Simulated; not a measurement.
**InAs (F-43m): cost and accuracy of phonon frequencies**

Aim: how much do the phonons of InAs (F-43m) hang on the functional and the potentials, and what does each cost?

Program: an electronic-structure code. Level of theory: DFT PBEsol, scalar-relativistic, plane waves, PAW; PAW set soft_1, in the first sound run; inputs show where later runs differ. Results are calculated unless marked as measured.

The database entry behind the starting cell differs from later determinations by our own check (about 0.4 % short), so it need not match the best structure at ambient conditions.

### 1. Set-up

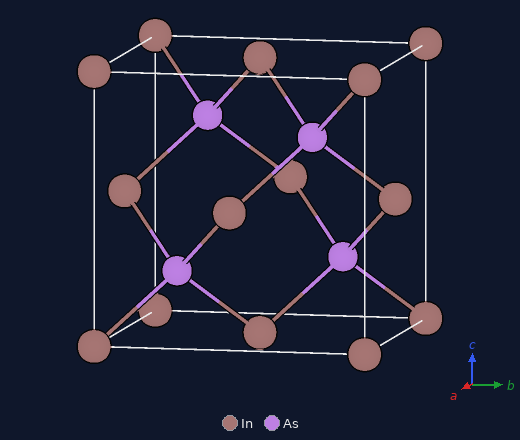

The cell as given, slightly off an axis (indium brown, arsenic purple). This picture shows the conventional cell, with its axes. Bonds to atoms that aren't drawn are left out. Some periodic images of atoms are drawn too.

### 2. Relaxation

Harmonic phonons are second derivatives at a point where the forces vanish, and they are wanted at zero stress, so atoms and cell are relaxed first.

Input file input.yaml:

```yaml
crystal:
  lattice:
    - [0.0, 3.018, 3.018]
    - [3.018, 0.0, 3.018]
    - [3.018, 3.018, 0.0]
  atoms:
    - { symbol: In, position: [0.0, 0.0, 0.0] }
    - { symbol: As, position: [0.25, 0.25, 0.25] }
kpoints:
  mp_grid: { grid: [12, 12, 12] }
hamiltonian:
  xc: pbesol
  pseudopotentials: { kind: paw, paw: { folder: soft_1 }, xc_functional: pbe }
scf:
  occupations: { method: gaussian, width: 0.1 }
output:
  forces: true
  stress: true
  eigenvalues: true
  write_density: true
  write_potential: true
  elf: true
  volumetric_format: npy
relax:
  adjacent_minimum: "off"
  f_tol: 0.005
  max_steps: 80
  cell: { stress_tol: 0.05 }
```

The run is started by

```bash
$ dft run input.yaml --threads 4 --pin off --max-ram 16384MiB --backend cpu --events-out ev --progress --plain --runs-dir out
```

Numbers of over 12 decimals in the logs are rounded to 6 here.

The program printed:

```text
Engine: dft, aarch64-unknown-linux-gnu
Pseudopotentials: kind: paw
Pseudopotential: In, paw, valence charge 13, recommended cutoff 420 eV (normal), soft_1/In.paw
Pseudopotential: As, paw, valence charge 15, recommended cutoff 420 eV (normal), soft_1/As.paw
Functional definition: PBEsol
  exchange = pbesol_x
  correlation = pbesol_c
Crystal: 2 atoms, lattice volume = 54.978 Å³
Basis set: ecut = 420 eV, 1067 PW (Γ), exchange–correlation on 60×60×60 points (8 copies of the dense FFT grid, shifted against one another)
Bands: 18, of which v1, the nominal top of the filled ones, is band 14 counted from 1 (13 counted from 0)
Symmetry: 24 space group operations
Space group: F-43m (ITA 216), of the structure as read, at distance tolerance 3.8e-5 Å
k-points: 72 of 1728 (time reversal used)
Non-local potential: In, projectors of the file, l = 0: 2, l = 1: 2, l = 2: 2, l = 3: 1
Non-local potential: As, projectors of the file, l = 0: 2, l = 1: 2, l = 2: 3, l = 3: 1
PAW form: soft (Blöchl's): semilocal exchange-correlation on the pseudo side does not see the compensation charge
PAW frozen core: In, regenerated for the run's functional, and the local potential with it (the file was generated under x = pbe(κ = 0.804, μ = 0.219515), c = pbe(β = 0.066725))
PAW frozen core: As, regenerated for the run's functional, and the local potential with it (the file was generated under x = pbe(κ = 0.804, μ = 0.219515), c = pbe(β = 0.066725))
PAW one-centre angular grid: In, 590 points (default); XC on 64 Gauss nodes
PAW one-centre angular grid: As, 590 points (default); XC on 64 Gauss nodes
Initial density: superposition of atomic densities (chi_scale 0.1, normalization cell, long waves kept (reshape's long-wave potential 0.00 eV rms))
Initial wavefunctions: pseudopotential atomic-orbital guess
Functional: x = pbesol(κ = 0.804, μ = 0.123457), c = pbesol(β = 0.046)
SCF iter   1: F=—  HF=-10338.982144 eV  |F-HF|=—  |Δ(HF+E_count)|=         —  Δρ=2.89e-2  dr2=3.69e-1  ethr=3.10e-3  ⟨swp⟩=6.0  Hψ=6477  notcnv=0
preconditioner: auto → none  [insulator: Δε(μ)=0.853 eV  Ē_g=14.704 eV  σ=0.100 eV  W_gap=0.80  n_scr=14 (ndim 8)  ℏωp=21.2 eV  f_vac=0.007  D(μ)=0.03/eV (n_scr^D=0)  ε∞_Penn≈3.1]
SCF iter   2: F=—  HF=-10338.903241 eV  |F-HF|=—  |Δ(HF+E_count)|=   7.89e-2  Δρ=1.32e-2  dr2=6.72e-2  ethr=1.32e-3  ⟨swp⟩=2.0  Hψ=2158  notcnv=0
SCF iter   3: F=—  HF=-10338.891992 eV  |F-HF|=—  |Δ(HF+E_count)|=   1.12e-2  Δρ=2.01e-3  dr2=5.05e-3  ethr=2.40e-4  ⟨swp⟩=3.0  Hψ=2233  notcnv=0
SCF iter   4: F=—  HF=-10338.890146 eV  |F-HF|=—  |Δ(HF+E_count)|=   1.85e-3  Δρ=6.24e-4  dr2=1.04e-4  ethr=1.80e-5  ⟨swp⟩=2.0  Hψ=2305  notcnv=0
SCF iter   5: F=—  HF=-10338.890172 eV  |F-HF|=—  |Δ(HF+E_count)|=   2.64e-5  Δρ=1.90e-4  dr2=7.11e-6  ethr=3.73e-7  ⟨swp⟩=3.0  Hψ=2305  notcnv=0
SCF iter   6: F=—  HF=-10338.890178 eV  |F-HF|=—  |Δ(HF+E_count)|=   5.63e-6  Δρ=1.61e-5  dr2=1.12e-7  ethr=2.54e-8  ⟨swp⟩=2.0  Hψ=1532  notcnv=0
SCF iter   7: F=-10338.890178 eV  HF=-10338.890178 eV  |F-HF|=1.64e-8  |Δ(HF+E_count)|=   6.81e-9  Δρ=4.96e-6  dr2=1.14e-8  ethr=3.57e-10  ⟨swp⟩=9.4  Hψ=9141  notcnv=0
SCF 1 converged in 7 iterations: F = -10338.890178 eV  dr2 = 1.14e-8
  greatest PAW one-centre occupation: 0.999 electrons in one spin orbital (limit 2), on the As atom at site 1 (counted from 0), in its partial waves of l = 2
relax step   1: F+E_penalty+E_count = -10338.89017784 eV  Δ(F+E_penalty+E_count) = +0.000e0 eV  max|allowed force component| = 1.081e-16 eV/Å  Δτ_max = 0.0000 Å  P = +1.506 GPa  Ω = 54.978 Å³  (7 SCF iters, dr2 threshold 1.00e-7 eV, accepted)
Crystal: 2 atoms, lattice volume = 56.868 Å³
Basis set: ecut = 420 eV, 1139 PW (Γ), exchange–correlation on 60×60×60 points (8 copies of the dense FFT grid, shifted against one another)
Initial density: handed on by an earlier stage of this run
Initial wavefunctions: those handed on with the density
iter 1 solved again at ethr=3.62e-6 eV; its pass at ethr=3.10e-3 eV (dr2=1.01e-3 eV) is discarded
SCF iter   1: F=—  HF=-10338.895825 eV  |F-HF|=—  |Δ(HF+E_count)|=         —  Δρ=1.13e-3  dr2=9.90e-4  ethr=3.62e-6  ⟨swp⟩=2.0  Hψ=8418  notcnv=0
preconditioner: auto → none  [insulator: Δε(μ)=0.685 eV  Ē_g=14.525 eV  σ=0.100 eV  W_gap=0.81  n_scr=14 (ndim 8)  ℏωp=20.9 eV  f_vac=0.104  D(μ)=0.03/eV (n_scr^D=0)  ε∞_Penn≈3.1]
SCF iter   2: F=—  HF=-10338.895717 eV  |F-HF|=—  |Δ(HF+E_count)|=   1.09e-4  Δρ=4.99e-4  dr2=1.31e-4  ethr=3.53e-6  ⟨swp⟩=2.0  Hψ=1549  notcnv=0
SCF iter   3: F=—  HF=-10338.895735 eV  |F-HF|=—  |Δ(HF+E_count)|=   1.80e-5  Δρ=1.61e-4  dr2=2.12e-5  ethr=4.67e-7  ⟨swp⟩=2.0  Hψ=2304  notcnv=0
SCF iter   4: F=—  HF=-10338.895735 eV  |F-HF|=—  |Δ(HF+E_count)|=   2.59e-7  Δρ=3.55e-5  dr2=4.43e-7  ethr=7.56e-8  ⟨swp⟩=2.0  Hψ=2305  notcnv=0
SCF iter   5: F=-10338.895735 eV  HF=-10338.895735 eV  |F-HF|=2.72e-8  |Δ(HF+E_count)|=   4.79e-7  Δρ=8.86e-6  dr2=2.53e-8  ethr=7.14e-10  ⟨swp⟩=9.6  Hψ=9373  notcnv=0
SCF 2 converged in 5 iterations: F = -10338.895735 eV  dr2 = 2.53e-8
relax step   2: F+E_penalty+E_count = -10338.89573540 eV  Δ(F+E_penalty+E_count) = -5.558e-3 eV  max|allowed force component| = 4.012e-17 eV/Å  Δτ_max = 0.0000 Å  P = -0.458 GPa  Ω = 56.868 Å³  energy of the carried Pulay correction = -2.512e-4 eV  (5 SCF iters, dr2 threshold 2.00e-7 eV, accepted)
Crystal: 2 atoms, lattice volume = 56.416 Å³
iter 1 solved again at ethr=2.34e-7 eV; its pass at ethr=3.10e-3 eV (dr2=6.56e-5 eV) is discarded
SCF iter   1: F=—  HF=-10338.896484 eV  |F-HF|=—  |Δ(HF+E_count)|=         —  Δρ=2.64e-4  dr2=5.28e-5  ethr=2.34e-7  ⟨swp⟩=2.0  Hψ=7522  notcnv=0
preconditioner: auto → none  [insulator: Δε(μ)=0.712 eV  Ē_g=14.556 eV  σ=0.100 eV  W_gap=0.80  n_scr=14 (ndim 8)  ℏωp=21.0 eV  f_vac=0.091  D(μ)=0.03/eV (n_scr^D=0)  ε∞_Penn≈3.1]
SCF iter   2: F=—  HF=-10338.896476 eV  |F-HF|=—  |Δ(HF+E_count)|=   7.53e-6  Δρ=1.16e-4  dr2=6.94e-6  ethr=1.89e-7  ⟨swp⟩=2.0  Hψ=1544  notcnv=0
SCF iter   3: F=—  HF=-10338.896477 eV  |F-HF|=—  |Δ(HF+E_count)|=   5.27e-7  Δρ=3.71e-5  dr2=1.13e-6  ethr=2.48e-8  ⟨swp⟩=2.0  Hψ=2304  notcnv=0
SCF iter   4: F=-10338.896477 eV  HF=-10338.896477 eV  |F-HF|=2.09e-8  |Δ(HF+E_count)|=   1.06e-7  Δρ=8.29e-6  dr2=2.28e-8  ethr=7.14e-10  ⟨swp⟩=10.1  Hψ=10190  notcnv=0
SCF 3 converged in 4 iterations: F = -10338.896477 eV  dr2 = 2.28e-8
  Residual-converged pass: ⟨swp⟩=1.0  Hψ=1594  notcnv=0  max |occ|·‖R‖ = 7.0e-9 eV (tolerance 1.0e-8 eV)  dr2=2.28e-8  dr2_onsite=3.77e-9  max |Δocc| = 1.3e-11
relax step   3: F+E_penalty+E_count = -10338.89647665 eV  Δ(F+E_penalty+E_count) = -7.413e-4 eV  max|allowed force component| = 2.067e-17 eV/Å  Δτ_max = 0.0000 Å  P = -0.022 GPa  Ω = 56.416 Å³  energy of the carried Pulay correction = -1.919e-4 eV  (4 SCF iters, dr2 threshold 2.00e-7 eV, accepted)
Initial wavefunctions: pseudopotential atomic-orbital guess (no wavefunctions were taken with the density)
iter 1 solved again at ethr=6.38e-8 eV; its pass at ethr=3.10e-3 eV (dr2=1.79e-5 eV) is discarded
SCF iter   1: F=—  HF=-10338.896661 eV  |F-HF|=—  |Δ(HF+E_count)|=         —  Δρ=6.03e-5  dr2=1.20e-7  ethr=6.38e-8  ⟨swp⟩=3.0  Hψ=10009  notcnv=0
preconditioner: auto → none  [insulator: Δε(μ)=0.711 eV  Ē_g=14.557 eV  σ=0.100 eV  W_gap=0.80  n_scr=14 (ndim 8)  ℏωp=21.0 eV  f_vac=0.092  D(μ)=0.03/eV (n_scr^D=0)  ε∞_Penn≈3.1]
SCF iter   2: F=—  HF=-10338.896673 eV  |F-HF|=—  |Δ(HF+E_count)|=   1.28e-5  Δρ=3.02e-5  dr2=3.41e-8  ethr=4.30e-10  ⟨swp⟩=2.0  Hψ=2257  notcnv=0
SCF iter   3: F=—  HF=-10338.896678 eV  |F-HF|=—  |Δ(HF+E_count)|=   4.56e-6  Δρ=4.84e-6  dr2=1.43e-9  ethr=1.22e-10  ⟨swp⟩=2.0  Hψ=1585  notcnv=0
SCF iter   4: F=—  HF=-10338.896678 eV  |F-HF|=—  |Δ(HF+E_count)|=   1.11e-7  Δρ=3.72e-7  dr2=4.50e-11  ethr=5.10e-12  ⟨swp⟩=2.0  Hψ=2305  notcnv=0
SCF iter   5: F=-10338.896678 eV  HF=-10338.896678 eV  |F-HF|=0.00e0  |Δ(HF+E_count)|=  1.76e-10  Δρ=1.58e-7  dr2=1.11e-11  ethr=1.00e-12  ⟨swp⟩=6.0  Hψ=5590  notcnv=0
SCF 4 converged in 5 iterations: F = -10338.896678 eV  dr2 = 1.11e-11
relax step   4: F+E_penalty+E_count = -10338.89667806 eV  Δ(F+E_penalty+E_count) = -2.014e-4 eV  max|allowed force component| = 3.119e-17 eV/Å  Δτ_max = 0.0000 Å  P = -0.021 GPa  Ω = 56.416 Å³  stress off target by 2.06e-2 GPa  SCF on the basis re-selected at this cell (its energy is not comparable with the rows above)  (5 SCF iters)
basis re-selected at this cell: Δ(F+E_penalty+E_count) = -2.014e-4 eV, ΔP = +0.001 GPa vs the last step (what re-selecting the basis moved, of the pressure what is left beyond the Pulay correction that the steps carried, after the strain that the cell walked since its last selection, with what the two solves' SCF thresholds leave and, on support functions, any second-order correction that the steps lacked; it is no m [...]
SCF converged after 5 iterations
Free energy (F): -10338.896678 eV
Harris-Foulkes:  -10338.896678 eV  (|F-HF|=0.00e0)
Internal energy: -10338.896525 eV  (E = F + TS)
E sigma→0 (E₀):  -10338.896601 eV
Entropy (-TS):   -0.000153 eV (-0.077 meV/atom)
Fermi energy:    7.330911 eV
--- Per-component energies (eV) ---
  E_band       = -326.964460
  E_kinetic    = 316.588755
  E_local      = -3506.445134  (includes V_loc(G=0)·N_el)
  E_nonlocal   = -63.451481
  E_hartree    = 1740.260986
  E_xc         = -211.376973
  E_vxc        = -163.006559  (∫ρ·V_xc dr)
  E_paw        = -6109.537308  (= ΣΔE_a)
  E_vpaw       = -391.172179  (= ΣTr[D̂ρ^β])
  E_aug_tail   = 0.000146  (compensation charges beyond the density's cutoff)
  E_ewald      = -2506.137849
  E_core_change = 1.202334  (= ΣΔE_core)
  E_smearing   = -0.000153  (= −TS)
  E_closure    = -0.000000  (closes the sum)
  Σ components = -10338.896678   (vs F -10338.896678, Δ=0.00e0)
--- Forces (eV/Å), atoms counted from 1 ---
  atom   1  In    -0.00000000    -0.00000000    -0.00000000
  atom   2  As    -0.00000000     0.00000000     0.00000000
  max |Σ_I F_I| component: 5.79e-17 eV/Å
--- Stress (GPa, compression-positive) ---
       -0.020587       0.000000       0.000000
        0.000000      -0.020587       0.000000
        0.000000       0.000000      -0.020587
  P = ⅓ Tr σ = -0.0206 GPa (-0.206 kbar)
--- Band table (eV; the first three rows and the last of 72) ---
  k-point 0: bands = [... 10 lower, -4.4917, 6.8797, 7.2703, 7.2703, 7.2703, 11.1291, 11.1291, 11.1291]
  k-point 1: bands = [... 10 lower, -4.4212, 5.9264, 7.1811, 7.1811, 7.9810, 11.1431, 11.2616, 11.2616]
  k-point 2: bands = [... 10 lower, -4.2177, 4.7308, 6.9644, 6.9644, 8.3953, 11.4818, 11.5647, 11.5647]
  k-point 71: bands = [... 10 lower, -2.5038, 1.6237, 4.3733, 4.4569, 11.3649, 11.4769, 12.1443, 13.2472]
--- Relaxed structure (3 steps of the walk, 3 accepted, 1 SCFs on fresh bases) ---
  F+E_penalty+E_count = -10338.89667806 eV   max|allowed force component| = 3.119e-17 eV/Å   (the final SCF, on the basis selected at the relaxed cell)
  cell:  # Å, volume = 56.4158 Å³
    - [0, 3.044086, 3.044086]
    - [3.044086, 0, 3.044086]
    - [3.044086, 3.044086, 0]
  atoms:
    - { symbol: In, position: [0, 0, 0] }
    - { symbol: As, position: [0.250000, 0.250000, 0.250000] }
```

Elapsed: 8.6 s, on 4 threads of Arm Neoverse V1, shared host; peak memory 0.44 GiB; 32 s of CPU time.

Step by step:

| step | energy less that of the first step (eV) | largest force component (eV/Å) | pressure (GPa) | volume (Å³) |
| --- | --- | --- | --- | --- |
| 1 | 0.0000 | 0.0000 | 1.51 | 54.98 |
| 2 | -0.0056 | 0.0000 | -0.46 | 56.87 |
| 3 | -0.0063 | 0.0000 | -0.02 | 56.42 |
| 4* | -0.0065 | 0.0000 | -0.02 | 56.42 |

Relaxation steps marked * repeat the geometry before them on a plane-wave basis chosen anew for their cell, so energy and pressure can jump there.

The run keeps the 24 symmetry operations that it works with, so distortions that break them were not tested.

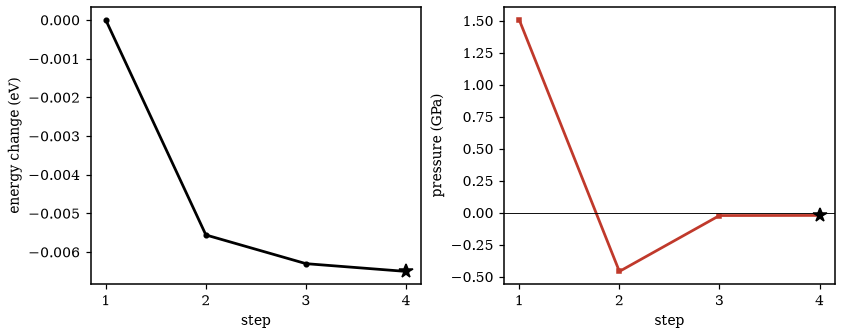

Energy and pressure along the relaxation. Stars mark steps on a basis chosen anew.

```csv
"conventional cell, symmetrised",before,after,change
a (Å),6.036,6.088,+0.9 %
b (Å),6.036,6.088,+0.9 %
c (Å),6.036,6.088,+0.9 %
volume (Å³/atom),27.49,28.21,+2.6 %
```

Final coordinates:

```cif
data_structure
_symmetry_space_group_name_H-M 'P 1'
_symmetry_Int_Tables_number 1
_cell_length_a 4.3050
_cell_length_b 4.3050
_cell_length_c 4.3050
_cell_angle_alpha 60.000
_cell_angle_beta 60.000
_cell_angle_gamma 60.000
_cell_volume 56.42
loop_
_atom_site_label
_atom_site_type_symbol
_atom_site_fract_x
_atom_site_fract_y
_atom_site_fract_z
_atom_site_occupancy
In1 In 0.00000 0.00000 0.00000 1
As2 As 0.25000 0.25000 0.25000 1
```

Numbers from this step:

- pressure: -0.02059 GPa
- volume per atom: 28.21 Å³
- gap on the k-mesh: 0 eV

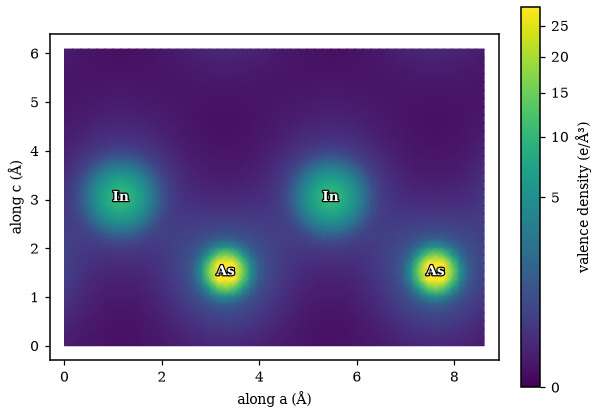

Valence density in the ac plane of a cell with a along [110], b along [-110] and c along [001] of the cube at fractional y = 0.500, with atoms of In and As within 0.2 Å of it. It is the smooth field of the valence electrons, not physical close to the nuclei. The map starts off the cell's origin, so that atoms lie inside it. The colour scale is stretched toward low values.

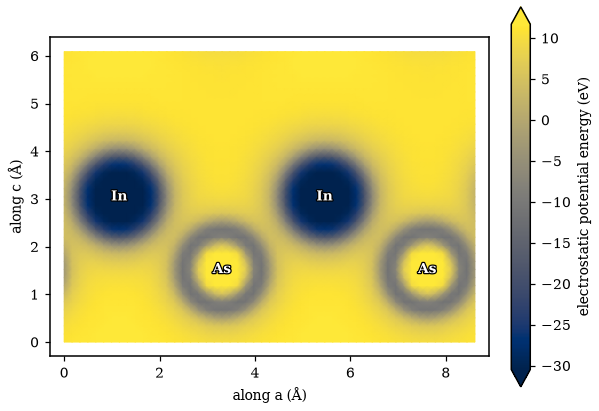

Electrostatic potential energy in the ac plane of a cell with a along [110], b along [-110] and c along [001] of the cube at fractional y = 0.500, with atoms of In and As within 0.2 Å of it. With pseudopotentials it is smooth inside the atoms' cores, unlike the true potential. The map starts off the cell's origin, so that atoms lie inside it.

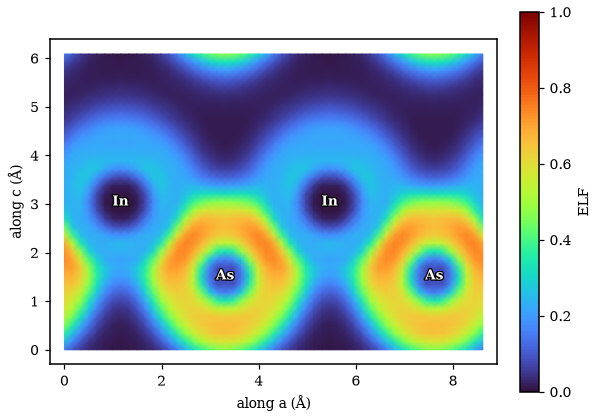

ELF in the ac plane of a cell with a along [110], b along [-110] and c along [001] of the cube at fractional y = 0.500, with atoms of In and As within 0.2 Å of it. It is the smooth field of the valence electrons, not physical close to the nuclei. The map starts off the cell's origin, so that atoms lie inside it.

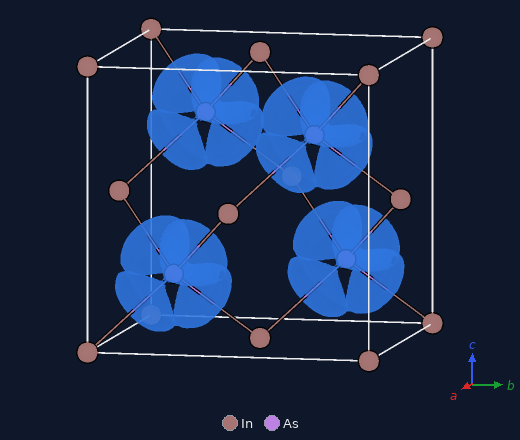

Surface of ELF = 0.66. Bonds to atoms that aren't drawn are left out.

In this step the volume went from 27.49 to 28.21 Å³/atom.

### 3. Relaxing to small forces for the phonons

Phonons need a cell at rest on their own settings, so the relaxation is repeated with tight tolerances on forces and stress, using the mesh and the filling of the phonon run that follows.

input.yaml, the sections that differ from step 2:

```yaml
crystal:
  lattice:
    - [0.0, 3.0440858019, 3.0440858019]
    - [3.0440858019, 0.0, 3.0440858019]
    - [3.0440858019, 3.0440858019, 0.0]
  atoms:
    - { symbol: In, position: [0.0, 0.0, 0.0] }
    - { symbol: As, position: [0.25, 0.25, 0.25] }
scf:
  occupations: { method: methfessel_paxton, width: 0.2 }
output:
  forces: true
  stress: true
  eigenvalues: true
relax:
  adjacent_minimum: "off"
  f_tol: 0.001
  max_steps: 60
  cell: { stress_tol: 0.01 }
# kpoints, hamiltonian: as in step 2
```

The program printed:

```text
[...]
Crystal: 2 atoms, lattice volume = 56.416 Å³
Basis set: ecut = 420 eV, 1067 PW (Γ), exchange–correlation on 60×60×60 points (8 copies of the dense FFT grid, shifted against one another)
Bands: 18, of which v1, the nominal top of the filled ones, is band 14 counted from 1 (13 counted from 0)
Symmetry: 24 space group operations
[...]
k-points: 72 of 1728 (time reversal used)
[...]
k-point 71: bands = [... 10 lower, -2.4979, 1.6285, 4.3780, 4.4615, 11.3742, 11.4840, 12.1527, 13.2544]
--- Relaxed structure (2 steps of the walk, 2 accepted, 1 SCFs on fresh bases) ---
[...]
cell:  # Å, volume = 56.3854 Å³
    - [0, 3.043540, 3.043540]
    - [3.043540, 0, 3.043540]
    - [3.043540, 3.043540, 0]
  atoms:
    - { symbol: In, position: [0, 0, 0] }
    - { symbol: As, position: [0.25, 0.25, 0.25] }
[key lines of the parts left out:]
SCF converged after 4 iterations
Free energy (F): -10338.896389 eV
Fermi energy:    7.321092 eV
P = ⅓ Tr σ = 0.0080 GPa (0.080 kbar)
```

Run time: 6.2 s. Hardware: 4 threads; peak memory 0.43 GiB; 23 s of CPU time.

Little changed from the start: no atom moved by 0.005 Å and no cell edge by 0.1 %.

Numbers from this step:

* pressure: 0.008048 GPa
* volume per atom: 28.19 Å³

The forces vanish by symmetry and the pressure is 0.008 GPa, within the tolerances set. The cell now holds 28.19 Å³/atom.

(Part 1 of 3 ends here.)

[Logs are printed without paths, hosts, clocks, repeated set-up lines and the standing remarks that a program may print on its own settings, such as how far it seeks lower states.]

[Hosts, paths, dates, database ids (printed as entryN), source tags and the programs' standing remarks are cut or masked in the printed files.]
